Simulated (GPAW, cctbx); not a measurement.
# Bonding in MgO as X-rays see it

Aim: compute the bonding part of the density of MgO, find which reflections carry it, and see how it biases an ordinary refinement.

**Measured cell.** a = 4.2118 Å at 300 K, by powder X-ray diffraction (“Disentangling orbital and spin exchange interactions for Co$^{2+}$ on a rocksalt lattice”, 2018, arxiv:1807.05012).

The structure was built from the rock-salt structure type, with a starting volume within about 10 % of a database entry's, and then relaxed; it need not be the stable form. All numbers below are calculated, apart from the measured values cited.

### 1. Find the equilibrium geometry

The density hangs on the geometry, so cell and atoms are relaxed first, with the symmetry held. The cutoff is set higher than for the density because stress converges slowly with plane waves.

Settings: GPAW 26.7.0, PBE, 900 eV, 6×6×6 k-points, Fermi–Dirac width 0.05 eV, BFGS to 0.03 eV/Å.

```text
cell
1.0
     0.000000000    2.164565518    2.164565518
     2.164565518    0.000000000    2.164565518
     2.164565518    2.164565518    0.000000000
Mg O
1 1
Direct
0.000000000 0.000000000 0.000000000
0.500000000 0.500000000 0.500000000
```

```console
$ OMP_NUM_THREADS=1 mpirun -n 4 gpaw python run.py > gpaw.log
```

```text
BFGS:    0      -12.190414        0.445628
BFGS:    1      -12.198179        0.367820
BFGS:    2      -12.213900        0.024373
cell  3.0059 3.0059 3.0059  60.00 60.00 60.00
volume 19.204 A^3, largest force 0.000 eV/A, largest stress 0.41 GPa
```

After 2 steps the volume has changed by -5.3 % and the energy by -0.023 eV; the largest stress left is 0.41 GPa. It took 7.7 s on 4 cores of Arm Neoverse V2 (shared host), peak memory 0.79 GiB.

Relaxed structure: Fm-3m (no. 225), a = 4.2509 Å, b = 4.2509 Å, c = 4.2509 Å, α = 90.00°, β = 90.00°, γ = 90.00°.

| atom | mult. | x | y | z |
| --- | --- | --- | --- | --- |
| Mg1 | 4 | 0 | 0 | 0 |
| O1 | 4 | 1/2 | 0 | 0 |

The relaxed a is +0.9 % from the measured value; the calculation has no thermal expansion or zero-point motion.

### 2. The all-electron density

X-rays see the whole electron density, so the PAW density is rebuilt with its core regions. Subtracting spherical free atoms from the same code cancels the cores and leaves the deformation density Δρ, the part due to bonding.

Settings: PBE, 550 eV, 8×8×8 k-points, Fermi–Dirac width 0.05 eV; primitive cell of 2 atoms.

```console
$ OMP_NUM_THREADS=1 mpirun -n 4 gpaw python run.py > gpaw.log
```

```text
|iter:   1|       0s |  -13.287432 | +0.26 |       |
|iter:   2|       1s |  -12.942699 | -1.76 | -0.99 |
|iter:   3|       1s |  -12.008917 | -0.97 | -1.04 |
...
|iter:   7|       1s |  -12.019122c| -5.98 | -3.35 |
|iter:   8|       1s |  -12.019123c| -7.39 | -4.33c|
|iter:   9|       1s |  -12.019123c| -8.16c| -5.18c|
```

```text
grid (36, 36, 36)  electrons 20.000  moved by bonding 0.512 e
deformation density beyond 0.5 A of the nuclei: max 0.180, min -0.075 e/A^3
atom        x       y       z   Voronoi charge  moment
Mg1    0.0000  0.0000  0.0000      0.410       0.00
O 2    0.5000  0.5000  0.5000     -0.410       0.00
mean inner potential of superposed free atoms 17.594 V
total magnetic moment 0.000 muB
```

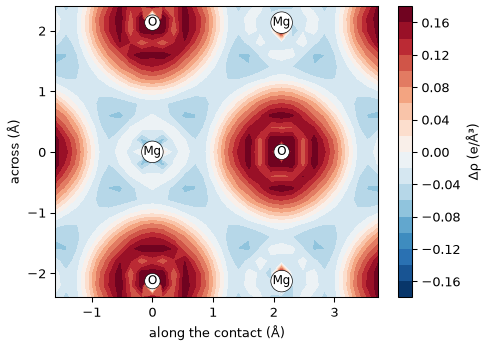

Deformation density in a plane through the shortest contact of the Mg atom at the origin; red gains electrons, blue loses them.

O gains most (-0.41 e) and Mg loses most (+0.41 e), as electronegativity suggests. Such charges fall far short of formal ones, since overlapping free atoms already put density on their neighbours. Along the shortest contact from the Mg atom at the map's origin, Mg–O at 2.13 Å, Δρ is +0.04 e/Å³ at the midpoint and highest, +0.18, 1.53 Å from Mg (points within 0.5 Å of a nucleus left out): little piles up between the atoms, as in an ionic contact (the run has a band gap). At the midpoints of other shortest contacts it is -0.04 (Mg–Mg, 3.01 Å) e/Å³. Point values carry grid noise of about 0.01 e/Å³. The run needed 9 iterations, 4.2 s.

### 3. From the density to structure factors

The Fourier components of Δρ, added to those of the free atoms, give the static X-ray structure factors; the Mott–Bethe relation turns them into the Fourier components V of the potential that fast electrons feel.

```text
static structure factors of the conventional cell: F in electrons, V (Mott-Bethe) in volts
   h  k  l      d  |F| table  |F| free   |F| DFT   change   |V| free  |V| DFT  change %
   1  1  1  2.4543    12.502    12.602    11.185   -1.417     1.221    1.731     41.7
   0  2  0  2.1254    53.227    53.026    54.091    1.065     7.271    6.984     -3.9
   0  2  2  1.5029    42.867    42.739    42.845    0.106     5.022    5.008     -0.3
   1  3  1  1.2817    12.899    12.763    12.961    0.198     0.317    0.298     -6.1
   2  2  2  1.2271    36.194    36.126    36.006   -0.120     3.942    3.953      0.3
   0  4  0  1.0627    31.446    31.418    31.439    0.021     3.274    3.273     -0.0
   1  3  3  0.9752    10.492    10.387    10.458    0.070     0.319    0.315     -1.3
   0  4  2  0.9505    27.899    27.903    27.866   -0.037     2.809    2.811      0.1
```

The largest X-ray change is -1.42 e on 111, 11.2 % of |F|. For electrons V goes as (Z − F)/g², so a change of F counts against Z − F, which is small at low angle and wherever the atoms' terms cancel: |V| of 111 moves by +41.7 % (1.22 to 1.73 V) against -11.2 % in |F|. The last three rows change by 0.07 e or less, against 1.42 e at the top: the effect is concentrated at low angle. The tabulated Hartree–Fock atoms differ from the free DFT atoms by up to 0.20 e, so the choice of reference atom matters too.

### 4. Which functional?

The same geometry is run with other functionals, to see whether the bonding signal is larger than the spread between approximations. Free atoms are LDA for LDA and PBE otherwise, meta-GGAs and hybrids keep PBE cores; hybrids take a coarser mesh, so PBE is repeated on it.

| run | ΔF 111 (e) | ΔF 020 (e) | ΔF 131 (e) | q(O) (e) | moved (e) | time |
| --- | --- | --- | --- | --- | --- | --- |
| PBE | -1.417 | +1.065 | +0.198 | -0.410 | 0.512 | 4.2 s |
| LDA | -1.360 | +0.994 | +0.181 | -0.394 | 0.488 | 3.9 s |
| revPBE | -1.445 | +1.096 | +0.228 | -0.421 | 0.522 | 4.2 s |
| r2SCAN | -1.496 | +1.174 | +0.290 | -0.444 | 0.558 | 6.4 s |
| HSE06 5×5×5 | -1.486 | +1.154 | +0.271 | -0.439 | 0.550 | 8.3 min |
| PBE 5×5×5 | -1.419 | +1.067 | +0.198 | -0.410 | 0.513 | 3.4 s |
| PBE 300 eV | -1.123 | +0.728 | +0.652 | -0.373 | 0.602 | 3.1 s |
| PBE 750 eV | -1.422 | +1.072 | +0.186 | -0.409 | 0.508 | 4.4 s |
| PBE 4×4×4 | -1.424 | +1.072 | +0.198 | -0.411 | 0.515 | 3.4 s |
| PBE 150 eV (unsound) | +0.671 | -1.346 | +2.854 | -0.245 | 1.172 | 2.7 s |

At the base's settings ΔF(111) spans -1.496 to -1.360 e, a spread of 10 % of the PBE value; over the three listed reflections the spread is at most 55 %, so the sign holds and the size hangs on the functional. Like for like on the coarse mesh, ΔF(111) goes from -1.419 e (PBE) to -1.486 e (HSE06), at 145 times the time; the mesh alone moves PBE by -0.002 e. The run marked unsound (cutoff far too low) misses ΔF(111) by 2.088 e. The hybrid runs use crystal symmetry and a single coarse mesh, with no separate check of either. Times are from shared hosts.

### 5. What a spherical-atom refinement makes of it

Routine crystallography fits spherical atoms. To see the bias, intensities are simulated from tabulated atoms plus the DFT change ΔF, so that bonding alone can misfit (1242 reflections of the full sphere, merged to the counts below, to 0.4 Å, 1 % proportional noise plus counting noise, assumed isotropic U as listed, Δρ smeared by the mean U) and refined with cctbx over different ranges.

```csv
range,data,R1,GooF,U Mg1 (true 0.0061),U O1 (true 0.0068),largest shift (Å),"Δρ max, min (e/Å³)"
all data,52,0.0078,4.82,0.0061,0.0068,0.0000,"0.18, -0.08"
"low resolution, d > 0.84",9,0.0145,12.61,0.0057,0.0067,0.0000,"0.19, -0.07"
"high order, d < 0.75",40,0.0028,0.87,0.0061,0.0068,0.0000,"0.05, -0.03"
"occupancies free, d > 0.7",15,0.0094,7.25,0.0061,0.0083,0.0000,"0.11, -0.08"
```

With all data GooF is 4.82, so the misfit of spherical atoms stands above the noise; the top residual peak lies 0.00 Å from O and 2.13 Å from Mg, on the atom. No U is off by more than 3 s.u. at low resolution. Symmetry fixes every coordinate, so the shifts are zero by construction. With Mg1 held at 1 and the scale free, the other occupancies refine to O1 1.039(0.013), within three s.u. of full.

### 6. Answer

Bonding moves 0.51 e in the primitive cell of MgO and changes the structure factors of the conventional cell in the table above by at most 1.42 e (111, 11.2 %). The shortest bond, Mg–O, has Δρ = +0.04 e/Å³ at its midpoint, which with the charge transfer marks a mainly ionic contact. At the base's settings ΔF(111) spans -1.496 to -1.360 e, a spread of 10 % of the PBE value; over the three listed reflections the spread is at most 55 %, so the sign holds and the size hangs on the functional. With all data GooF is 4.82, so the misfit of spherical atoms stands above the noise. Limits: static density, frozen cores, no spin–orbit coupling.

[Outputs are excerpts: Python notices, other lines and further rows are left out; steps that failed or that the build refused (PBEsol, TPSS) are not shown.]

[Logs are printed without paths, hosts, clocks, repeated set-up lines and the standing remarks that a program may print on its own settings, such as how far it seeks lower states.]
